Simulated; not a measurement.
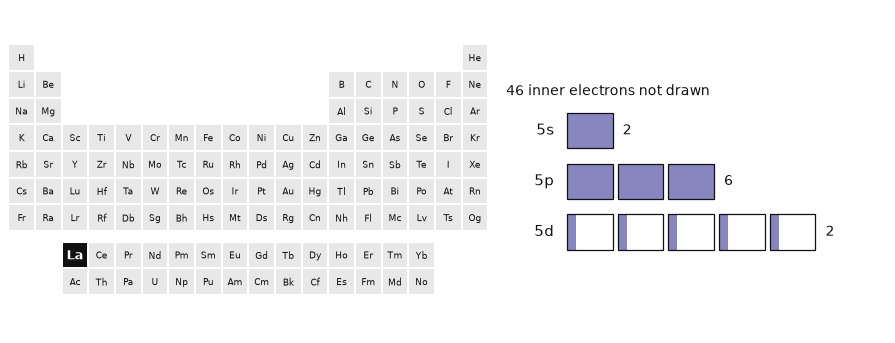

Figure 1. Left, the place of lanthanum in the periodic table; right, the outer shells as the input fills them: a box for each of the 2l + 1 orbitals, shaded by the share of the shell that is filled, with the electron count at the right.

# Atomic calculation for La⁺

La⁺ (Z = 57, 56 electrons) in the configuration [Xe] 5d2. Computed at this level: non-relativistic Kohn-Sham, PBE, spin-unpolarised, spherical densities, point nucleus (the in-house radial solver).

Input file:
```
Z 57
configuration [Xe] 5d2
relativity non-relativistic
functional pbe,pbe
spin unpolarised
nucleus point
```

Energies in input and log are in hartree, lengths in bohr.

The program's output:
```
1s      1   2.0000       -1357.07322364
2s      1   2.0000        -210.10674064
2p      1   6.0000        -198.50199303
3s      1   2.0000         -45.01584391
3p      1   6.0000         -40.02660604
3d      1  10.0000         -30.73753998
4s      1   2.0000          -9.14370473
4p      1   6.0000          -7.29869543
4d      1  10.0000          -4.07450466
5s      1   2.0000          -1.44293296
5p      1   6.0000          -0.94820328
5d      1   2.0000          -0.27350519
Etot -8223.135737142853
Ekin 8220.396189950805
Encl -19455.59846132258
Eh 3208.567708419743
Exc -196.50117419081948
err 9.782856866459151e-10
it 13
```

Orbitals:

| orbital | occupation | energy (eV) | ⟨r⟩ (bohr) | outer maximum (bohr) |
| --- | --- | --- | --- | --- |
| 1s | 2 | −36927.8 | 0.02665 | 0.0177 |
| 2s | 2 | −5717.3 | 0.1142 | 0.0972 |
| 2p | 6 | −5401.5 | 0.09711 | 0.0759 |
| 3s | 2 | −1224.9 | 0.2998 | 0.274 |
| 3p | 6 | −1089.2 | 0.2897 | 0.261 |
| 3d | 10 | −836.411 | 0.2605 | 0.211 |
| 4s | 2 | −248.813 | 0.6840 | 0.636 |
| 4p | 6 | −198.608 | 0.7057 | 0.648 |
| 4d | 10 | −110.873 | 0.7635 | 0.670 |
| 5s | 2 | −39.264 | 1.633 | 1.47 |
| 5p | 6 | −25.802 | 1.839 | 1.62 |
| 5d | 2 | −7.442 | 2.814 | 2.18 |

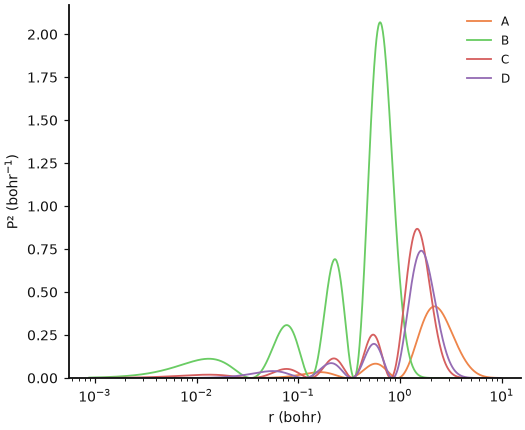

Figure 2. The radial probability densities P² of 5d, 5s, 4s and 5p. A is 5d; B is 4s; C is 5s; D is 5p. 4s: outer maximum at 0.636 bohr, ⟨r⟩ = 0.684 bohr, 3 nodes, eigenvalue −248.8 eV; 5s: outer maximum at 1.47 bohr, ⟨r⟩ = 1.63 bohr, 4 nodes, eigenvalue −39.3 eV; 5p: outer maximum at 1.62 bohr, ⟨r⟩ = 1.84 bohr, 3 nodes, eigenvalue −25.8 eV; 5d: outer maximum at 2.18 bohr, ⟨r⟩ = 2.81 bohr, 2 nodes, eigenvalue −7.44 eV.

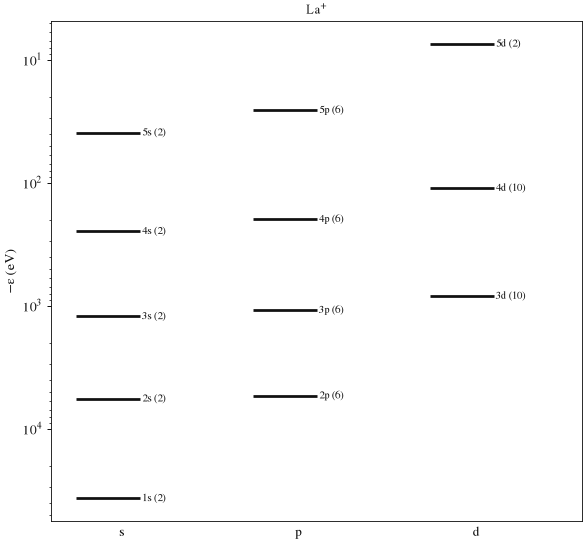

Figure 3. All occupied levels, on a logarithmic scale of binding energy, are drawn (occupations in brackets). The highest occupied level is 5d at −7.44 eV. The highest 5 occupied levels, from the top down, are 5d (−7.44 eV), 5p (−25.8 eV), 5s (−39.3 eV), 4d (−110.9 eV), 4p (−198.6 eV). The measured ionisation energy (NIST) is 11.2 eV; minus the highest level, 7.44 eV, lies 33 % below it, as is usual for a semilocal functional, whose potential decays too fast. Relativity, left out here, matters at this nuclear charge.

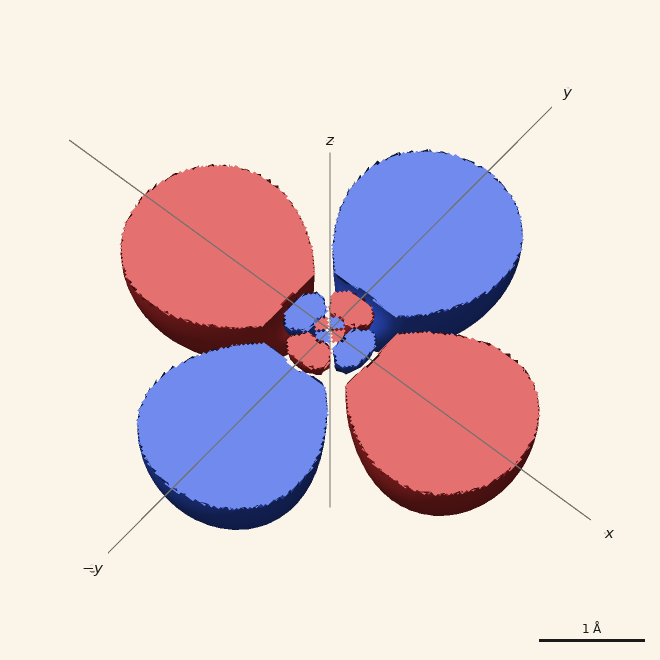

Figure 4. One occupied orbital is shown. The surface of constant |ψ| that holds about 80 % of the electron is drawn, red where ψ is positive and blue where it is negative, with the half in front of the xy plane cut away and the cut face painted. The radial function comes from the spherical calculation and is multiplied by a real spherical harmonic; the overall sign is chosen so that the largest lobe of P(r) is positive. It is 5d(x²−y²). It has two nodal planes at 45° to x and y and 2 radial nodes, at r = 0.306 and 0.944 bohr. The outermost maximum of P² lies at 2.18 bohr, ⟨r⟩ = 2.81 bohr, 90 % of the charge lies within 4.39 bohr, and the eigenvalue is −7.44 eV, with 2 electrons in the shell.

Results in brief:

| quantity | value |
| --- | --- |
| outcome | converged |
| total energy | −8223.1357 hartree |
| kinetic energy | 8220.3962 hartree |
| electron–nucleus energy | −19455.5985 hartree |
| Hartree energy | 3208.5677 hartree |
| exchange–correlation energy | −196.501174 hartree |
| radius at density 0.001 e/bohr³ | 4.37 bohr |
| SCF iterations | 13 |
| hardware | 1 CPU thread, shared host |

Remarks:

Relativity is left out, which matters for an atom this heavy.

Cost: the run behind this took 0.09 s on one thread (processor not recorded).
